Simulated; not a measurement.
# BN (P6_3mc): H_i (6-fold void), q = −1, part 2 of 2

How does the lattice of BN (P6_3mc) respond to H_i (6-fold void) at charge −1, and which states lie at the filling edge? The model is a cell of 128 host atoms with 1 H put in.

Plane-wave PAW DFT, r2SCAN; relaxation and single points of a defect supercell at fixed charge in a uniform background.

So far. Step 2 (Geometry, r2SCAN): Among the atoms that came to bonding distance: B67–H129 1.14 Å (from 1.67).

## Step 3: Levels and charges at this geometry

Level of this step: plane-wave PAW DFT, r2SCAN; single point of a charged defect supercell on the structure relaxed with r2SCAN; PAW set soft_1.

Defect states can disperse in a cell of this size, so the energy is taken again at a 2×2×2 shifted mesh, on the relaxed structure. This run also reports how far each state near the gap is spread.

The sampling is now a 2×2×2 shifted mesh.

qm1.point/input.yaml reads:

```yaml
crystal:
  checkpoint: "../qm1.relax.run"
  host: checkpoint
total_charge: -1
basis:
  ecutwfc: 500
  xc_grid: 2
hamiltonian:
  xc: r2scan
  pseudopotentials: { kind: paw, paw: { folder: soft_1 } }
kpoints:
  mp_grid: { grid: [2, 2, 2], shift: [0.5, 0.5, 0.5] }
scf:
  occupations: { method: fermi_dirac, width: 0.01 }
  max_iter: 80
output:
  forces: true
  eigenvalues: true
  charged_corrections:
    epsilon: [4.59, 4.59, 4.76]
    static_epsilon: [6.67, 6.67, 7.23]
    defect_position: [0.047, 0.047, 0.0]
  eigenstates: { localisation: true }
  populations: true
  band_densities: [{ bands: [v1, v1] }, { bands: [c1, c1] }]
  write_density: true
  write_potential: true
  volumetric_format: npy
  elf: true
checkpoint:
  read: "../qm1.relax.run"
  write: "../qm1.point.run"
  compress: false
  write_wavefunctions: false
  write_every: 100000
```

The run is started by

```
$ dft run input.yaml --threads 8 --pin off --max-ram 22609MiB --backend cpu --events-out ev --progress --plain --runs-dir out
```

Numbers of over 12 decimals in the logs are rounded to 6 here.

The program printed:

```text
[...]
crystal.checkpoint: the structure is that of <dir>, a `relax` run, at its step 11: its result, under r2scan at a charge of -1 e; 129 atoms read, 0 with a starting moment; crystal.structure_sha256 for this input is
[...]
Crystal: 129 atoms, lattice volume = 754.123 Å³
Basis set: ecut = 500 eV, 19137 PW (Γ), exchange–correlation on 180×180×144 points (8 copies of the dense FFT grid, shifted against one another)
Bands: 386, of which v1, the nominal top of the filled ones, is band 257 counted from 1 (256 counted from 0)
Symmetry: 1 space group operations
[...]
k-points: 4 of 8 (time reversal used)
[...]
SCF iter   6: F=-34810.847778 eV  HF=-34810.847778 eV  |F-HF|=8.88e-10  |Δ(HF+E_count)|=   4.21e-8  Δρ=6.95e-7  dr2=2.45e-9  dr2_τ=4.93e-10  ethr=6.96e-12  ⟨swp⟩=5.2  Hψ=7347  notcnv=0
SCF 1 converged in 6 iterations: F = -34810.847778 eV  dr2 = 2.45e-9
[...]
SCF converged after 6 iterations
Free energy (F): -34810.847778 eV
[...]
Internal energy: -34810.847778 eV  (E = F + TS)
E sigma→0 (E₀):  -34810.847778 eV
Fermi energy:    15.005307 eV
[...]
--- Forces (eV/Å), atoms counted from 1 ---
  atom   1  B      0.04716938    -0.01778946    -0.00817823
  atom   2  B      0.02979339    -0.01619209    -0.01232149
  [... 2 atoms left out ...]
  atom   5  B     -0.04423581     0.02536019    -0.01171216
  atom   6  B     -0.02999307     0.02093361    -0.01444721
  [... 2 atoms left out ...]
  atom   9  N      0.01924427    -0.01097617    -0.03571113
  [... 1 atom left out ...]
  atom  11  N      0.03384021    -0.04227293    -0.00008386
  [... 46 atoms left out ...]
  atom  58  N      0.05415320    -0.00671298     0.00106425
  [... 8 atoms left out ...]
  atom  67  B      0.00613158    -0.00411042    -0.00281828
  [... 19 atoms left out ...]
  atom  87  B     -0.03192227     0.01313359    -0.01258391
  [... 28 atoms left out ...]
  atom 116  B      0.04148874    -0.02287631    -0.01326339
  [... 12 atoms left out ...]
  atom 129  H     -0.02147491     0.01340831     0.00258787
  max |Σ_I F_I| component: 3.75e-3 eV/Å
[...]
F Makov-Payne    = n/a  (the rows are of the electrons' constant alone; dft place-levels tells what screens the charge)
[...]
--- Band table (eV) ---
[...]
[... further k-points left out ...]
--- Löwdin populations: 129 sites ---
  site symbol       q [e]
     0      B      2.6443
     1      B      2.6499
  [... 2 atoms left out ...]
     4      B      2.6595
     5      B      2.6557
  [... 2 atoms left out ...]
     8      N      5.3071
  [... 1 atom left out ...]
    10      N      5.3236
  [... 46 atoms left out ...]
    57      N      5.3236
  [... 8 atoms left out ...]
    66      B      2.7897
  [... 19 atoms left out ...]
    86      B      2.6557
  [... 28 atoms left out ...]
   115      B      2.6443
  [... 12 atoms left out ...]
   128      H      0.9961
  spilling = 0.004063 (of n_electrons = 514.000000)
--- Band densities, each state counted as filled ---
  window                                       electrons  max residual (eV)  cut levels
  bands: [v1, v1]                               2.000000             1.4e-9           0
  bands: [c1, c1]                               2.000000             1.5e-4           0
```

Wall time 8.7 min (8 threads of Arm Neoverse V2, shared host); peak memory 7 GiB; 19 min of CPU time.

Under r2SCAN at a 2×2×2 shifted mesh the largest force component on this structure is 0.09 eV/Å.

From eigenstates.tsv, first k-point; energies on the run's zero. The participation number counts the atoms that a state is spread over, of 129; bands count from 0.

| spin | band | energy (eV) | occupation | participation | largest share on | share |
| --- | --- | --- | --- | --- | --- | --- |
| both | 251 | 10.189 | 2.00 | 84.7 | N79 | 0.03 |
| both | 252 | 10.320 | 2.00 | 91.3 | N79 | 0.02 |
| both | 253 | 10.716 | 2.00 | 64.0 | N75 | 0.03 |
| both | 254 | 10.726 | 2.00 | 64.3 | N31 | 0.03 |
| both | 255 | 10.890 | 2.00 | 9.5 | N79 | 0.30 |
| both | 256 | 12.682 | 2.00 | 9.0 | H129 | 0.27 |
| both | 257 | 17.646 | 0.00 | 125.6 | B116 | 0.01 |
| both | 258 | 17.744 | 0.00 | 120.0 | B35 | 0.02 |
| both | 259 | 18.393 | 0.00 | 105.7 | B5 | 0.02 |
| both | 260 | 18.430 | 0.00 | 92.0 | B2 | 0.02 |
| both | 261 | 18.612 | 0.00 | 103.2 | B66 | 0.02 |

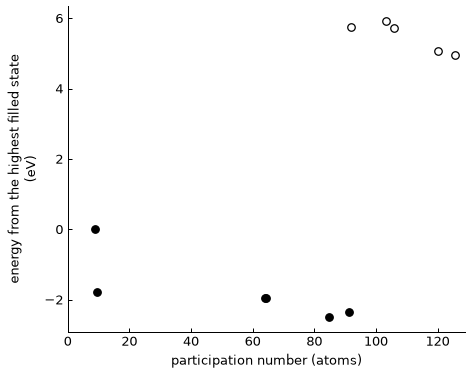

States next to the filling edge at the first k-point: energy against spread. Filled marks are occupied, open marks empty.

Under r2SCAN at the first k-point of a 2×2×2 shifted mesh, the highest filled state is spread over 9 of 129 atoms, and the lowest empty one, 4.96 eV above it, is spread over 126 of 129 atoms.

Löwdin populations of the atoms near the centre, and their excess over far atoms of the same element, which can also hold differences between inequivalent host sites (the log counts sites from 0):

| atom | distance from the centre (Å) | electrons | excess |
| --- | --- | --- | --- |
| H129 | 0.20 | 0.996 | - |
| B67 | 1.24 | 2.790 | 0.136 |
| B1 | 1.66 | 2.644 | -0.010 |
| B116 | 1.66 | 2.644 | -0.010 |
| N11 | 1.71 | 5.324 | -0.001 |
| N58 | 1.71 | 5.324 | -0.001 |
| N9 | 1.72 | 5.307 | -0.018 |
| B5 | 1.98 | 2.660 | 0.006 |

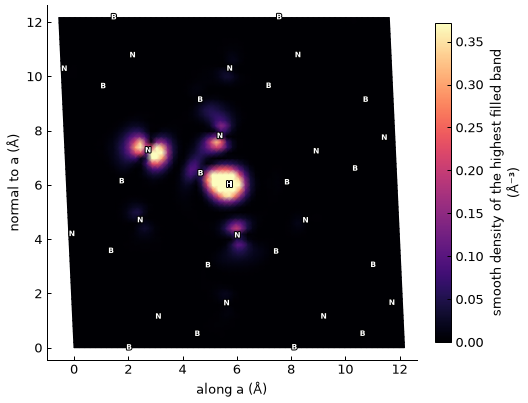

Smooth density of the highest filled band in the ab plane at fractional z = 0.000, through the centre, with atoms of B and N and H within 0.45 Å of it.

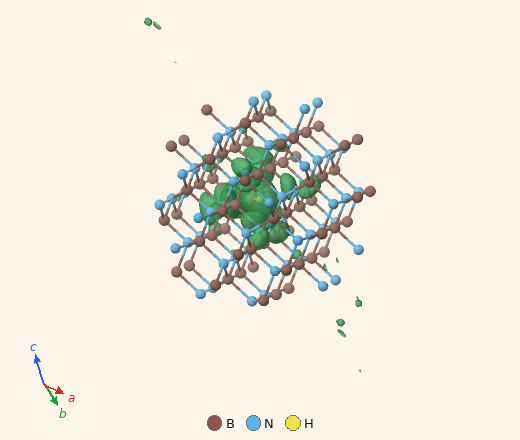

Surface of smooth density of the highest filled band = 0.017 Å⁻³, which holds about 70 % of the integral of its size. Atoms within 5.5 Å of the centre are drawn.

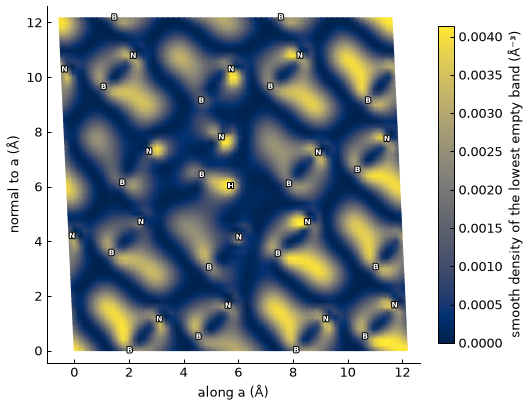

Smooth density of the lowest empty band in the ab plane at fractional z = 0.000, through the centre, with atoms of B and N and H within 0.45 Å of it.

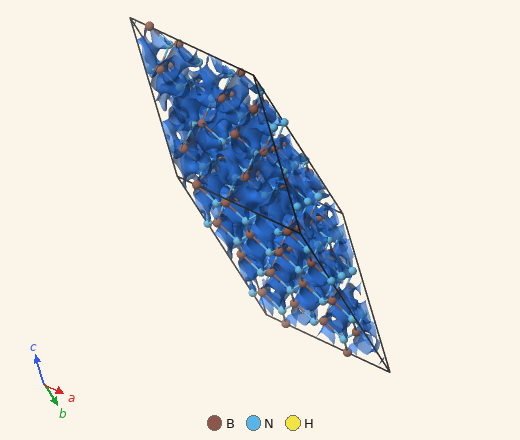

Surface of smooth density of the lowest empty band = 0.0028 Å⁻³, which holds about 70 % of the integral of its size.

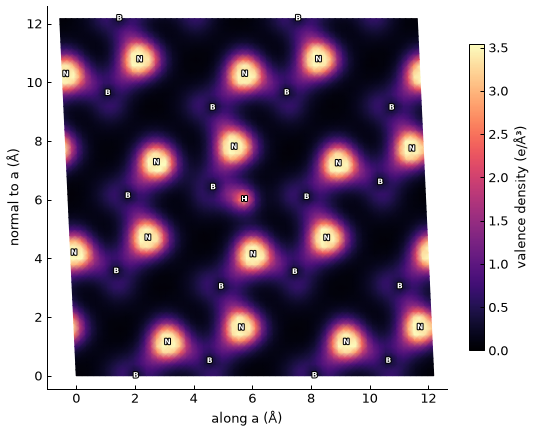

Valence density in the ab plane at fractional z = 0.000, through the centre, with atoms of B and N and H within 0.45 Å of it. It is the smooth field of the valence electrons, not physical close to the nuclei.

From the caveats of place-levels on the r2SCAN run of this state at a 2×2×2 shifted mesh, each cut to its opening words:

- charge −1: the far atoms show a dipole or second moment of the defect's charge, for which the correction takes or leaves out 0.051 eV: further moments aren't read, and [...]

## Step 4: Outcome

- charge: −1
- total moment: none, the run has no spin polarisation
- energy gained in the first finished relaxation of this state as set up: 7.78 eV, from the start as set up
- largest displacement from the places given at the start: 0.43 Å
- neighbours of H129: B 1.14, B 1.58, B 1.58, N 1.81, N 1.81, N 1.82 Å
- correction by place-levels, image charge and alignment (r2SCAN): 0.26 eV
- highest filled state at the first k-point: spread over 9 of 129 atoms
- lowest empty state at the first k-point: 4.96 eV above it, spread over 126 of 129 atoms

**Reading.** At charge −1 the cell relaxes by 7.78 eV from its start (a figure that depends in part on that start) in its first finished relaxation; after the last one (r2SCAN) atoms stand up to 0.43 Å from the places given at the start; at the first k-point the highest filled state is spread over 9 of 129 atoms and the lowest empty one lies 4.96 eV above it. place-levels (r2SCAN) holds charge −1 at 0 μB, and puts (0/−1) at 2.98 eV (no change of the lowest state) above the valence top, with a gap of 5.72 eV. The energy fell by 7.785 eV from the randomly displaced start; against the sites as typed, B67 ends farthest off, by 0.43 Å, once the mean shift is taken out. Against a neutral run at the same places, place-levels reads the difference in charge as narrow (0.81 Å where it is widest against the cell, wide from 0.88 Å); the carrier so read can be that of either run. Keep in mind: r2SCAN makes the gap too small and tends to spread out bound carriers.

[Logs are printed without paths, hosts, clocks, repeated set-up lines and the standing remarks that a program may print on its own settings, such as how far it seeks lower states.]

[Hosts, paths, dates, database ids (printed as entryN), source tags and the programs' standing remarks are cut or masked in the printed files.]

[A defect's name tells the site on which it was built; relaxed atoms can leave that site.]

[For some hosts the program warned that the k-mesh of the response run may be too coarse for force constants and the static dielectric constant; such warnings are not shown here.]
